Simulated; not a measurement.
# K₂Te: density of states around the gap, and what it means for S

K₂Te in the cubic space group Fm3̄m, with a = 7.927 Å. Bands from the unnamed code (LDA, 12 × 12 × 12 k-points) were interpolated to a fine mesh. The Boltzmann equation is solved for rigid bands with a constant relaxation time τ. The cell was relaxed with the same functional.

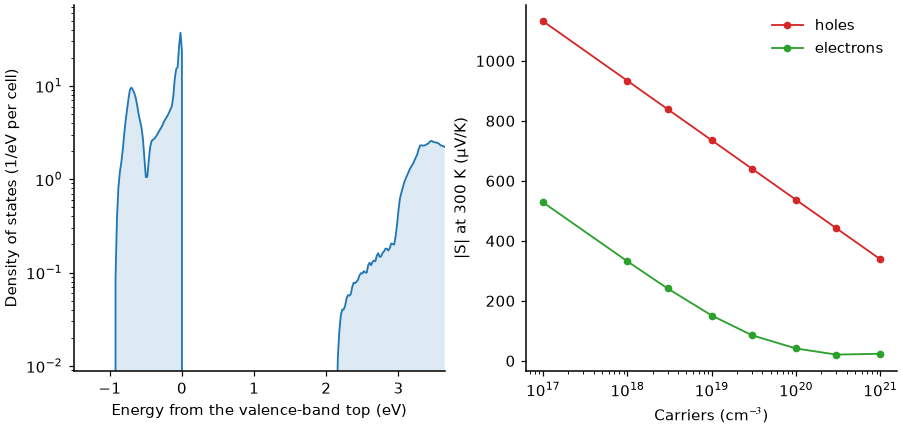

The computed gap is 2.14 eV; gaps from LDA are as a rule too small. Within 0.3 eV of the edges of the gap the cell has 3.6 states below and 0.016 above, both spins counted. Where an edge holds more states, the same number of carriers leaves the Fermi level further out of the band, so |S| is larger for holes: 537 against 41 µV/K for electrons at 10²⁰ cm⁻³. Spin–orbit coupling is left out; it would split the bands at the edges, which can change the curves for holes most.

Wall times in the study that this comes from, which may hold more runs than are used here (unnamed code, LDA, K2Te, 3 atoms, cutoff 420 eV), all on 2 threads of Intel Xeon 6975P-C (Granite Rapids), shared host:

| run | k-mesh | dense mesh | runs | wall time |
| --- | --- | --- | --- | --- |
| SCF | 4×4×4 | – | 1 | 1.4 s |
| cell relaxation | 6×6×6 | – | 3 | 1.5 to 3.8 s each |
| SCF | 6×6×6 | – | 1 | 6.7 s |
| SCF, dense-mesh levels and bands, from a saved state | 6×6×6 | 12×12×12 | 1 | 3.4 s |
| SCF and states at listed k-points, from a saved state | 6×6×6 | – | 3 | 1.1 to 4.4 s each |
